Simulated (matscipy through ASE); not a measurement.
System: Si, space group I4/mmm (No. 139).

The given structure:
```yaml
crystal:
  lattice:
    - [-3.32544, 3.32544, 1.92239]
    - [3.32544, -3.32544, 1.92239]
    - [3.32544, 3.32544, -1.92239]
  atoms:
    - { symbol: Si, position: [0.82120, 0.17880, 0.00000] }
    - { symbol: Si, position: [0.17880, 0.82120, 0.00000] }
    - { symbol: Si, position: [0.82120, 0.82120, 0.64240] }
    - { symbol: Si, position: [0.17880, 0.17880, 0.35760] }
```

Computed with matscipy through ASE ASE 3.29.0, matscipy 1.3.0: interatomic potential or force field; energies at scaled volumes of the given cell, shape and fractions fixed unless a setting frees them, counted from the fit's minimum, third-order Birch-Murnaghan fit.

- method: Tersoff-Brenner
- potentials: Tersoff_PRB_39_5566_Si_C

What does the calculation give for the energy against volume? The volume takes the values 19.98, 20.41, 20.83, 21.26, 21.68, 22.11, 22.53 Å³/atom.

A third-order Birch–Murnaghan fit gives V0 = 21.36 Å³/atom, B0 = 89.9 GPa and B′ = 4.3. The energy is 28.04 meV/atom at volume 19.98 Å³/atom and 16.44 meV/atom at 22.53 Å³/atom; the lowest computed point is at volume 21.26 Å³/atom (0.14 meV/atom).

```tsv
volume (Å³/atom)	energy (meV/atom)
19.98	28.04
20.41	12.92
20.83	3.82
21.26	0.14
21.68	1.33
22.11	6.91
22.53	16.44
```

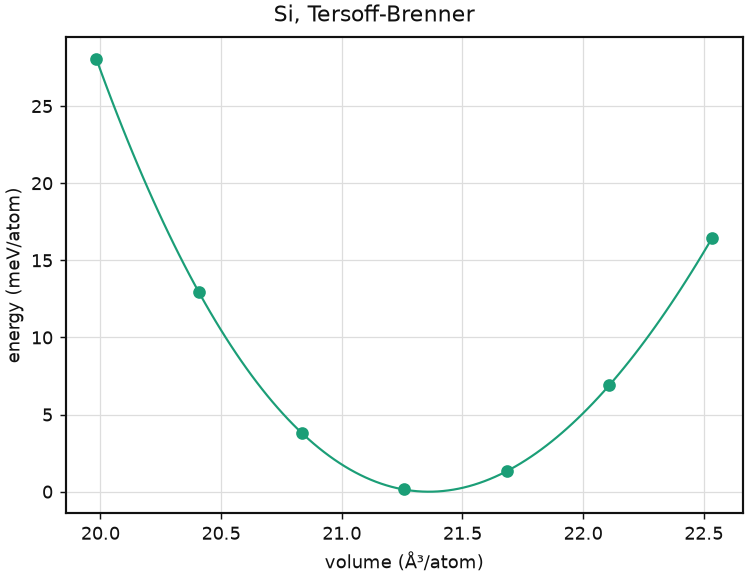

Caveats: shape and atomic fractions are frozen while scaling, which makes layered, chain and framework solids too stiff.

Cost: the run behind this took 0.81 s on one thread of Arm Neoverse V2. The host was shared with other jobs, which can slow a run.
